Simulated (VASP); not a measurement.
# A VASP study of SnAs (PBEsol): structure first, properties next

Aim: relax SnAs with PBEsol, compute its properties on that cell and hold them against experiment. The steps: full relaxation (PBEsol), second relaxation, single point with fields (PBEsol), band structure (PBEsol), total and projected DOS (PBEsol), zone-centre phonons (PBEsol), core levels (PBEsol) and bands along the symmetry lines (PBEsol + SOC). The start is a computed cell from the Materials Project.

Main program and level: VASP 6.6.1; PBEsol; plane waves and PAW (Sn_d, As), in the first sound run; inputs show where later runs differ.

The experiments to compare with:

For SnAs, NaCl-type (rock salt) (crystal grown by two-step solid state reaction), “Detailed magneto-heat capacity analysis of SnAs topological superconductor” (2022, arxiv:2202.10664) gives, by powder XRD, Rietveld refinement: lattice constant a (cubic a) 5.721 Å [measurement temperature not stated, presumably room temperature].

This is a report of a sequence of runs, with most program output left out.

### Step 1. The starting structure

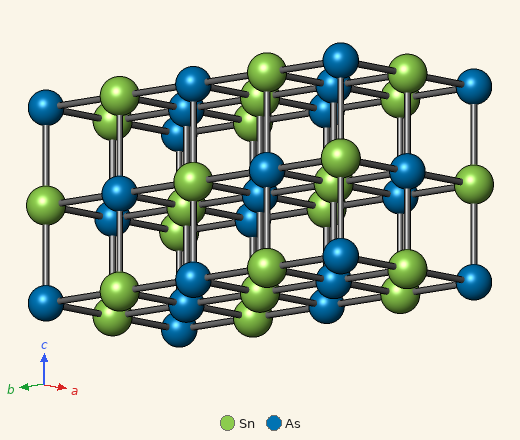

The starting structure, seen from a free direction (tin green, arsenic blue). 1×2×1 cells are drawn. This picture shows the conventional cell, with its axes. Some periodic images of atoms are drawn too.

Structure file:

```
Sn As
1.0
     0.00000    2.87687    2.87687
     2.87687    0.00000    2.87687
     2.87687    2.87687    0.00000
Sn As
1 1
Direct
  0.50000 0.50000 0.50000
  0.00000 0.00000 0.00000
```

### Step 2. Full relaxation (PBEsol)

The start need not lie at this functional's minimum. ISIF = 3 frees volume, shape and positions, and EDIFFG sets the threshold on forces and stress at which the search stops. PBEsol restores the gradient expansion of exchange and is tuned for the cells of solids.

INCAR

```
SYSTEM = SnAs
PREC = Accurate
ENCUT = 400
EDIFF = 1E-06
NELM = 100
ISMEAR = 0
SIGMA = 0.05
LREAL = .FALSE.
ALGO = Normal
GGA = PS
NBANDS = 15
LORBIT = 11
LWAVE = .FALSE.
LCHARG = .FALSE.
KPAR = 2
IBRION = 2
NSW = 60
ISIF = 3
EDIFFG = -0.01
```

POSCAR

```
SnAs
1.0
    0.0000000000      2.8768709376      2.8768709376
    2.8768709376      0.0000000000      2.8768709376
    2.8768709376      2.8768709376      0.0000000000
Sn As
1 1
Direct
    0.5000000000      0.5000000000      0.5000000000
    0.0000000000      0.0000000000      0.0000000000
```

KPOINTS

```
Automatic mesh
0
Gamma
7 7 7
0 0 0
```

Potentials, in the order of the species: Sn_d and As (PBE family, release 64).

Launch:

```bash
mpirun -np 2 vasp_std
```

It took 12 s on 2 MPI ranks of Intel Xeon Platinum 8259CL at 2.50GHz (Skylake/Cascade Lake), shared host; peak memory 0.29 GiB; 23 s of CPU time.

This run has no spin polarisation. Its electron count is odd, so without a moment it is a metal by construction. The k-mesh is coarse for a metal. The PAW data sets were made with PBE, which is usual practice but a small mismatch for other functionals. The run keeps the 48 symmetry operations of its start, so it cannot find a distortion of lower symmetry.

Relaxation path:

```tsv
step	energy less that of the first step (eV)	largest force (eV/Å)	pressure (GPa)	volume (Å³)
1	0.0000	0.0000	-1.25	47.62
2	-0.0029	0.0000	0.49	46.36
3	-0.0035	0.0000	0.01	46.72
```

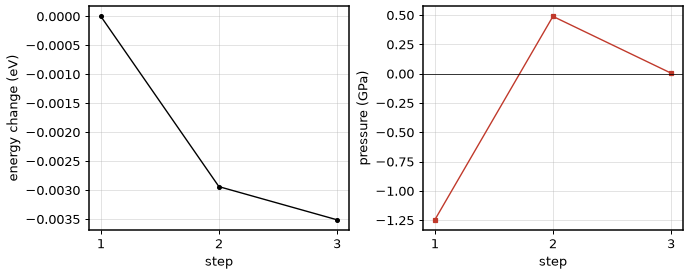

Energy and pressure along the relaxation.

```tsv
conventional cell, symmetrised	before	after	change
a (Å)	5.754	5.717	-0.6 %
b (Å)	5.754	5.717	-0.6 %
c (Å)	5.754	5.717	-0.6 %
volume (Å³/atom)	23.81	23.36	-1.9 %
```

Final coordinates:

```cif
data_structure
_symmetry_space_group_name_H-M 'P 1'
_symmetry_Int_Tables_number 1
_cell_length_a 4.0426
_cell_length_b 4.0426
_cell_length_c 4.0426
_cell_angle_alpha 60.000
_cell_angle_beta 60.000
_cell_angle_gamma 60.000
_cell_volume 46.72
loop_
_atom_site_label
_atom_site_type_symbol
_atom_site_fract_x
_atom_site_fract_y
_atom_site_fract_z
_atom_site_occupancy
Sn1 Sn 0.50000 0.50000 0.50000 1
As2 As 0.00000 0.00000 0.00000 1
```

This step gave:

```
electrons                       : 19
bands                           : 15
irreducible k-points            : 20
symmetry operations             : 48
free energy (TOTEN)             : -9.501 eV
energy at zero smearing         : -9.499 eV
Fermi energy                    : 6.958 eV
pressure                        : 0.005595 GPa
metallic                        : yes
SCF cycles over all ionic steps : 26
```

It ends with forces that vanish by symmetry and a pressure of 0.01 GPa.

### Step 3. Second relaxation

A relaxation keeps the plane waves of the cell it began with, so it is repeated from the new cell, on a basis made for it.

INCAR is that of step 2.

POSCAR

```
SnAs
1.0
    0.0000000000      2.8585767156      2.8585767156
    2.8585767156      0.0000000000      2.8585767156
    2.8585767156      2.8585767156      0.0000000000
Sn As
1 1
Direct
    0.5000000000      0.5000000000      0.5000000000
    0.0000000000      0.0000000000      0.0000000000
```

KPOINTS is that of step 2.

Launch:

```bash
mpirun -np 2 vasp_std
```

It took 5.6 s on 2 MPI ranks; peak memory 0.29 GiB; 10 s of CPU time.

Little changed from the start: no atom moved by 0.005 Å and no cell edge by 0.1 %.

This step gave:

```
free energy (TOTEN)             : -9.500 eV
pressure                        : -0.03443 GPa
SCF cycles over all ionic steps : 12
```

It ends with forces that vanish by symmetry and a pressure of -0.03 GPa. The volume moved by under 0.01 %: the run met its threshold at the first step.

### Step 4. Single point with fields (PBEsol)

A single point on the relaxed cell gives a clean self-consistent state, with density, ELF and potential written out.

INCAR, as its differences from that of step 3:

```diff
@@ -13,7 +13,5 @@
 LWAVE = .FALSE.
-LCHARG = .FALSE.
-KPAR = 2
-IBRION = 2
-NSW = 60
-ISIF = 3
-EDIFFG = -0.01
+LCHARG = .TRUE.
+ISIF = 2
+LELF = .TRUE.
+LVHAR = .TRUE.
```

POSCAR is that of step 3.

KPOINTS is that of step 3.

Launch:

```bash
mpirun -np 2 vasp_std
```

It took 6 s on 2 MPI ranks; peak memory 0.25 GiB; 11 s of CPU time.

Numbers from this step:

```
SCF cycles : 12
bands      : 16
pressure   : -0.03253 GPa
```

Valence electrons inside each PAW sphere by angular momentum. Sphere charges, by row:

```tsv
atom	s (e)	p (e)	d (e)	tot (e)
Sn1	1.224	0.95	10.02	12.19
As2	1.266	1.441	0.034	2.742
```

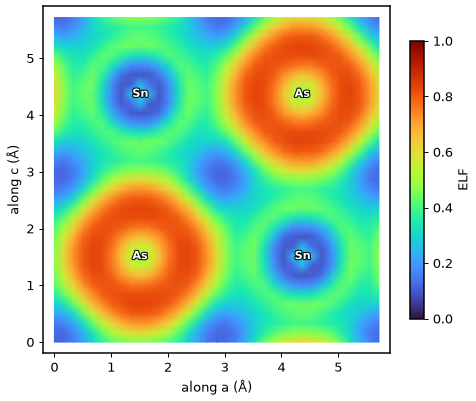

ELF in the ac plane of the conventional cell at fractional y = 0.000, with atoms of Sn and As within 0.2 Å of it. It is the smooth field of the valence electrons, not physical close to the nuclei. The map starts off the cell's origin, so that atoms lie inside it.

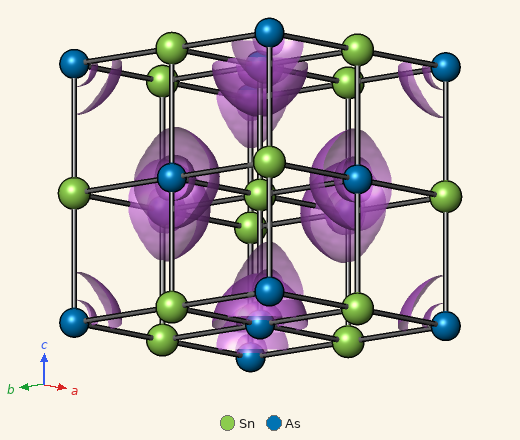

Surface of ELF = 0.76.

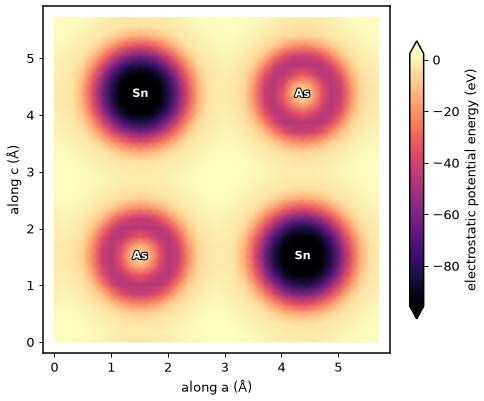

Electrostatic potential energy in the ac plane of the conventional cell at fractional y = 0.000, with atoms of Sn and As within 0.2 Å of it. With pseudopotentials it is smooth inside the atoms' cores, unlike the true potential. The map starts off the cell's origin, so that atoms lie inside it.

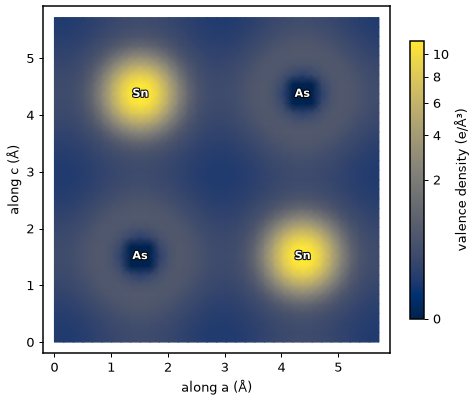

Valence density in the ac plane of the conventional cell at fractional y = 0.000, with atoms of Sn and As within 0.2 Å of it. It is the smooth field of the valence electrons, not physical close to the nuclei. The map starts off the cell's origin, so that atoms lie inside it. The colour scale is stretched toward low values.

In this run the pressure is -0.03 GPa, small enough to go on.

### Step 5. Band structure (PBEsol)

Levels along the symmetry lines show where the bands peak and cross; KPOINTS_OPT computes them in the converged potential.

INCAR

```
SYSTEM = SnAs
PREC = Accurate
ENCUT = 400
EDIFF = 1E-06
NELM = 100
ISMEAR = 0
SIGMA = 0.05
LREAL = .FALSE.
ALGO = Normal
GGA = PS
NBANDS = 21
LORBIT = 11
LWAVE = .FALSE.
LCHARG = .FALSE.
KPAR = 2
```

POSCAR is that of step 4.

KPOINTS is that of step 4.

KPOINTS_OPT

```
Line mode
16
Line-mode
Reciprocal
  0.00000000   0.00000000   0.00000000 GAMMA
  0.50000000   0.00000000   0.50000000 X

  0.50000000   0.00000000   0.50000000 X
  0.50000000   0.25000000   0.75000000 W

  0.50000000   0.25000000   0.75000000 W
  0.37500000   0.37500000   0.75000000 K

  0.37500000   0.37500000   0.75000000 K
  0.00000000   0.00000000   0.00000000 GAMMA

  0.00000000   0.00000000   0.00000000 GAMMA
  0.50000000   0.50000000   0.50000000 L

  0.50000000   0.50000000   0.50000000 L
  0.62500000   0.25000000   0.62500000 U

  0.62500000   0.25000000   0.62500000 U
  0.50000000   0.25000000   0.75000000 W

  0.50000000   0.25000000   0.75000000 W
  0.50000000   0.50000000   0.50000000 L

  0.50000000   0.50000000   0.50000000 L
  0.37500000   0.37500000   0.75000000 K

  0.62500000   0.25000000   0.62500000 U
  0.50000000   0.00000000   0.50000000 X
```

Launch:

```bash
mpirun -np 2 vasp_std
```

The job ended after 32 s (2 MPI ranks; peak memory 0.32 GiB; 62 s of CPU time).

Spin-orbit coupling is off here; with elements this heavy it splits and shifts levels by tenths of an eV or more.

Numbers from this step:

```
bands    : 21
pressure : -0.02834 GPa
```

The electronic bands at the labelled points (eV, zero at the Fermi level; # counts the bands kept):

```tsv
point	#1	#2	#3	#4	#5	#6	#7	#8
Γ	-2.66	-1.10	-1.10	-1.10	5.48	5.48	5.48	5.99
X	-5.87	-5.55	-3.32	-3.32	2.66	7.55	7.55	9.06
W	-7.09	-4.87	-4.87	0.91	2.16	5.94	5.94	8.85
K	-7.22	-5.34	-2.68	-1.82	4.50	5.05	6.15	7.73
Γ	-2.66	-1.10	-1.10	-1.10	5.48	5.48	5.48	5.99
L	-8.53	-0.62	-0.62	0.84	1.35	1.35	2.38	9.79
U	-7.22	-5.34	-2.68	-1.82	4.50	5.05	6.15	7.73
W	-7.09	-4.87	-4.87	0.91	2.16	5.94	5.94	8.85
L	-8.53	-0.62	-0.62	0.84	1.35	1.35	2.38	9.79
K	-7.22	-5.34	-2.68	-1.82	4.50	5.05	6.15	7.73
jump to U	-7.22	-5.34	-2.68	-1.82	4.50	5.05	6.15	7.73
X	-5.87	-5.55	-3.32	-3.32	2.66	7.55	7.55	9.06
```

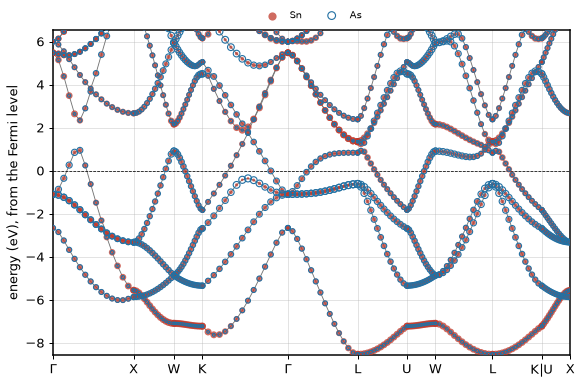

Electronic bands along the path; dots are coloured as in the legend, and their area grows with the weight.

There is no gap at this level.

### Step 6. Total and projected DOS (PBEsol)

Here the states are counted by energy and projected on the atoms. The mesh is finer than in the run before.

INCAR, as its differences from that of step 5:

```diff
@@ -5,3 +5,3 @@
 NELM = 100
-ISMEAR = 0
+ISMEAR = -5
 SIGMA = 0.05
@@ -15 +15,2 @@
 KPAR = 2
+NEDOS = 2001
```

POSCAR is that of step 5.

KPOINTS

```
Automatic mesh
0
Gamma
10 10 10
0 0 0
```

Launch:

```bash
mpirun -np 2 vasp_std
```

Wall time 13 s (2 MPI ranks); peak memory 0.32 GiB; 26 s of CPU time.

With tetrahedra the forces and stress of a metal are not exact derivatives of the energy.

Numbers from this step:

* irreducible k-points: 47
* free energy (TOTEN): -9.537 eV
* Fermi energy: 6.966 eV
* pressure: -0.09571 GPa
* DOS at the Fermi level: 0.8016 states/eV/cell

The density of states has structure finer than the step of the table below, so its rows give means over 1 eV, whole bins alone (the curve runs from -12.0 to 7.90 eV). Peaks (eV: height): total -10.5: 1.76, 3.7: 1.53, 4.8: 1.75, 6.3: 1.61; As p -1.2: 0.434, 0.4: 0.303, 4.8: 0.315, 6.3: 0.280; Sn p -3.2: 0.252, 2.3: 0.494, 4.9: 0.300, 7.2: 0.339; Sn s -7.6: 0.627, 0.4: 0.183; As s -10.5: 1.04.

States under -12.0 eV and over 7.9 eV are left out. The density of states by energy, zero at the Fermi level; means over each step; values in states/eV/cell:

```tsv
energy (eV)	total	As p	Sn p	Sn s	As s	Sn d	As d
-11	1.23	0.00415	0.0424	0.0557	0.663	0.0135	3.2e-4
-10	0.105	9.0e-5	0.00255	0.00191	0.0620	0.00202	2.5e-5
-9	3.4e-4	3.3e-5	3.7e-6	1.6e-4	7.3e-6	0	0
-8	0.592	0.0511	0.00656	0.277	0.0235	0.00249	0.00124
-7	0.866	0.0690	0.0155	0.389	0.0740	0.00405	0.00286
-6	0.399	0.0359	0.0142	0.144	0.0633	0.00257	9.3e-4
-5	0.523	0.0883	0.0814	0.0585	0.0285	0.00313	0.00131
-4	0.811	0.170	0.147	0.0361	0.0184	0.00904	0.00290
-3	1.20	0.299	0.221	0.0285	0.0136	0.0175	0.00497
-2	1.20	0.333	0.195	0.0396	0.0158	0.0254	0.00651
-1	1.09	0.333	0.145	0.0587	0.0175	0.0312	0.00741
0	0.893	0.195	0.144	0.117	0.0231	0.0236	0.0132
1	0.433	0.0765	0.0821	0.0529	0.0260	0.00883	0.00684
2	0.983	0.102	0.338	0.0221	0.0467	0.0176	0.0301
3	1.13	0.142	0.292	0.0338	0.0402	0.0432	0.0382
4	1.25	0.203	0.240	0.0519	0.0247	0.0575	0.0450
5	1.39	0.266	0.244	0.0396	0.0152	0.0603	0.0549
6	1.33	0.237	0.265	0.0277	0.0133	0.0666	0.0504
7	1.34	0.215	0.291	0.0164	0.0112	0.0869	0.0513
```

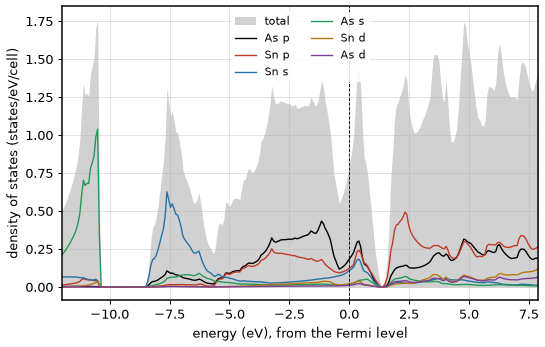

Density of states against energy.

The finer mesh and the other smearing move the Fermi level by +0.01 eV from the 7×7×7 run, a small shift, which tests the Fermi level alone. Of the states within 0.3 eV of the Fermi level, the largest shares in the PAW spheres are As p 22 %, Sn p 16 % and Sn s 13 %. The rest lies in smaller channels or between the spheres.

### Step 7. Zone-centre phonons (PBEsol)

Zone-centre modes test whether the atoms sit at a minimum within this cell. IBRION = 8 takes the force constants from linear response, which needs tightly converged orbitals.

INCAR

```
SYSTEM = SnAs
PREC = Accurate
ENCUT = 400
EDIFF = 1E-08
NELM = 100
ISMEAR = 1
SIGMA = 0.2
LREAL = .FALSE.
ALGO = Normal
GGA = PS
NBANDS = 15
LORBIT = 11
LWAVE = .FALSE.
LCHARG = .FALSE.
KPAR = 2
IBRION = 8
ISIF = 2
```

POSCAR is that of step 6.

KPOINTS

```
Automatic mesh
0
Gamma
12 12 12
0 0 0
```

Launch:

```bash
mpirun -np 2 vasp_std
```

The job ended after 1.8 min (2 MPI ranks; peak memory 0.62 GiB; 3.6 min of CPU time).

Energies printed during the response cycles are not total energies of the cell.

This step gave:

```yaml
bands: 15
irreducible_k_points: 72
pressure_of_the_cell: -0.1115 GPa
largest_force_of_the_cell: 0 eV/Å
fermi_energy: 6.997 eV
```

The modes at Γ (shares of kinetic energy by element, %):

```tsv
mode	frequency (cm⁻¹)	symmetry	Sn %	As %
1	-0.3	acoustic	61	39
2	-0.3	acoustic	61	39
3	-0.3	acoustic	61	39
4	94.2	T1u	39	61
5	94.2	T1u	39	61
6	94.2	T1u	39	61
```

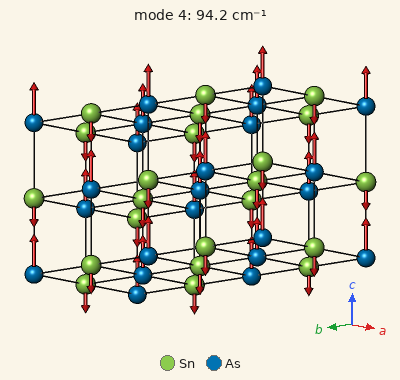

Displacement patterns of mode 4 at Γ; arrows are exaggerated. 1×2×1 conventional cells are drawn. Some periodic images of atoms are drawn too.

The three acoustic modes lie within 0.3 cm⁻¹ of zero, and all others are real. By the characters of their eigenvectors the optical modes sort into (cm⁻¹) infrared active: T1u 94.

### Step 8. Core levels (PBEsol)

ICORELEVEL = 1 prints the core eigenvalues in the potential of the ground state.

INCAR

```
SYSTEM = SnAs
PREC = Accurate
ENCUT = 400
EDIFF = 1E-06
NELM = 100
ISMEAR = 0
SIGMA = 0.05
LREAL = .FALSE.
ALGO = Normal
GGA = PS
NBANDS = 15
LORBIT = 11
LWAVE = .FALSE.
LCHARG = .FALSE.
KPAR = 2
ICORELEVEL = 1
```

POSCAR is that of step 7.

KPOINTS

```
Automatic mesh
0
Gamma
7 7 7
0 0 0
```

Launch:

```bash
mpirun -np 2 vasp_std
```

Elapsed: 5.4 s, on 2 MPI ranks; peak memory 0.29 GiB; 10 s of CPU time.

These are scalar-relativistic Kohn-Sham levels of the ground state, with no core hole, so they are not binding energies.

This step gave:

```yaml
irreducible_k_points: 20
free_energy_toten: -9.500 eV
fermi_energy: 6.958 eV
pressure: -0.03443 GPa
```

Kohn-Sham core levels. Core levels, by row:

```tsv
atom	shell	level below the Fermi level (eV)
Sn1	1s	29003
Sn1	2s	4374
Sn1	2p	3926
Sn1	3s	840.7
Sn1	3p	694.2
Sn1	3d	468.9
Sn1	4s	129.5
Sn1	4p	85.29
As2	1s	11712
As2	2s	1481
As2	2p	1298
As2	3s	184.9
As2	3p	128.3
As2	3d	35.31
```

### Step 9. Bands along the symmetry lines (PBEsol + SOC)

This step: PBEsol, spin-orbit coupling; plane waves and PAW (Sn_d, As) (VASP 6.6.1).

The mesh alone shows little of the dispersion and can miss band extrema, so KPOINTS_OPT adds a path through the symmetry points after the self-consistent cycle. Spin-orbit coupling needs spinors and the noncollinear program, where each band holds one electron.

INCAR, as its differences from that of step 8:

```diff
@@ -10,3 +10,8 @@
 GGA = PS
-NBANDS = 15
+LNONCOLLINEAR = .TRUE.
+MAGMOM = 0 0 0 0 0 0
+NBANDS = 30
+GGA_COMPAT = .FALSE.
+LASPH = .TRUE.
+LSORBIT = .TRUE.
 LORBIT = 11
@@ -15,2 +20 @@
 KPAR = 2
-ICORELEVEL = 1
```

POSCAR is that of step 8.

KPOINTS

```
Automatic mesh
0
Gamma
6 6 6
0 0 0
```

KPOINTS_OPT is that of step 5.

Launch:

```bash
mpirun -np 2 vasp_ncl
```

The job ended after 1.8 min (2 MPI ranks; peak memory 0.5 GiB; 3.6 min of CPU time).

LASPH is switched on together with spin-orbit coupling, so the change from the scalar run holds both.

Numbers from this step:

```yaml
bands: 30
irreducible_k_points: 16
free_energy_toten: -9.561 eV
energy_at_zero_smearing: -9.560 eV
fermi_energy: 6.691 eV
pressure: -0.3354 GPa
```

On-site spin-orbit energy by atom:

```tsv
atom	on-site spin-orbit energy (eV)
Sn1	-0.0970
As2	-0.0285
```

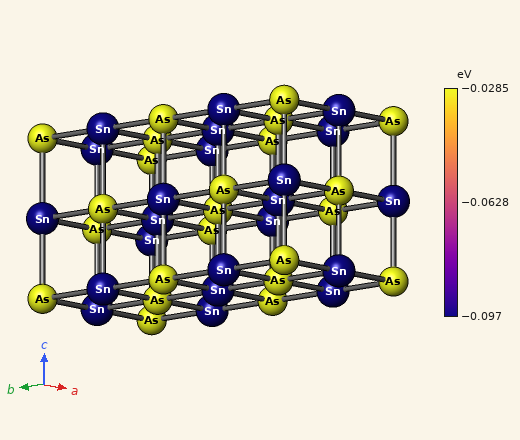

Atoms coloured by on-site spin-orbit energy. 1×2×1 conventional cells are drawn. Some periodic images of atoms are drawn too.

Electronic bands along the path, in eV, zero at the Fermi level; # counts the bands kept:

```tsv
point	#3	#4	#5	#6	#7	#8	#9	#10
Γ	-1.13	-1.13	-0.69	-0.69	-0.69	-0.69	5.24	5.24
X	-5.28	-5.28	-3.19	-3.19	-2.93	-2.93	2.93	2.93
W	-4.63	-4.63	-4.58	-4.58	1.17	1.17	2.41	2.41
K	-5.08	-5.08	-2.44	-2.44	-1.55	-1.55	4.75	4.75
Γ	-1.13	-1.13	-0.69	-0.69	-0.69	-0.69	5.24	5.24
L	-0.45	-0.45	-0.27	-0.27	1.00	1.00	1.51	1.51
U	-5.08	-5.08	-2.44	-2.44	-1.55	-1.55	4.75	4.75
W	-4.63	-4.63	-4.58	-4.58	1.17	1.17	2.41	2.41
L	-0.45	-0.45	-0.27	-0.27	1.00	1.00	1.51	1.51
K	-5.08	-5.08	-2.44	-2.44	-1.55	-1.55	4.75	4.75
jump to U	-5.08	-5.08	-2.44	-2.44	-1.55	-1.55	4.75	4.75
X	-5.28	-5.28	-3.19	-3.19	-2.93	-2.93	2.93	2.93
```

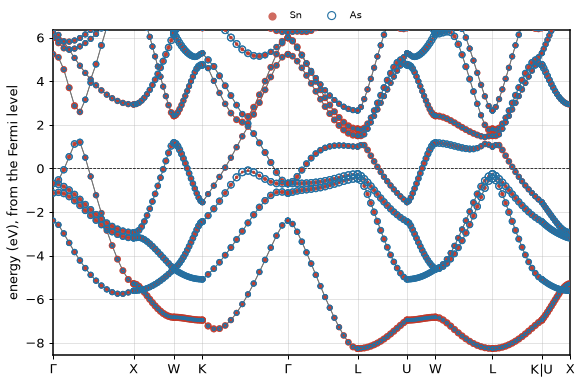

Electronic bands along the path; dots are coloured as in the legend, and their area grows with the weight.

At these settings, which differ from those of the relaxation, the cell is under a tension of 0.3 GPa.

### Step 10. Results

| Property | Result |
| --- | --- |
| relaxed volume | 23.36 Å³/atom |
| relaxed conventional cell a, b, c | 5.717, 5.717, 5.717 Å |
| space group after relaxing, within 0.02 Å | Fm-3m (No. 225) |
| band gap | none, a metal |
| DOS at the Fermi level | 0.802 states/eV/cell |
| highest zone-centre mode | 94.2 cm⁻¹ |
| shallowest level of the frozen cores | As2 3d, 35.3 eV deep |
| band gap (PBEsol + SOC) | none, a metal |

What this shows: With PBEsol, SnAs relaxes to 23.36 Å³/atom in space group Fm-3m (held by the symmetry of the run) and comes out as a metal. Band structure (PBEsol): Of the bands kept, 1 crosses the Fermi level on this path. Zone-centre phonons (PBEsol): The highest mode in this list at Γ, 94.2 cm⁻¹, has its largest share on As (61 % of the kinetic energy). Bands along the symmetry lines (PBEsol + SOC): Of the bands kept, 2 cross the Fermi level on this path (spinor bands, one electron each). LASPH was switched on together with spin-orbit coupling, so shifts put down to the coupling hold both changes. The k-sampling is coarse for a metal, so the Fermi level, pressures and the shape of the cell carry errors. With an odd electron count and no spin the cell is a metal by construction. Modes at Γ alone can't show that the crystal is stable at other wave vectors. No search among competing phases was made, and a listed structure need not be the one stable at ambient conditions. All values are for a static lattice at zero temperature.

Computed beside measured:

```
              quantity  measured          PBEsol
lattice constant a (Å)     5.721  5.717 (-0.1 %)
```

Measured values from arxiv:2202.10664 (2022).

**Verdict.** The lattice constant a is off by -0.1 %: good agreement. The grades are ours: good and fair within 0.7 and 1.5 % for the lattice constant a. For lattice constants the calculation has a static lattice, without zero-point motion or thermal expansion.

[Lines on the potential files, build, host, timing and source positions are cut from VASP's logs without a mark.]

[Logs are printed without paths, hosts, clocks, repeated set-up lines and the standing remarks that a program may print on its own settings, such as how far it seeks lower states.]

[Hosts, paths, dates, database ids (printed as entryN), source tags and the programs' standing remarks are cut or masked in the printed files.]

[A measured line is paired with the nearest computed mode of its activity, which favours agreement.]

[In band tables of VASP the shares of atoms and orbitals are scaled to a sum of 1 inside the atoms' spheres.]
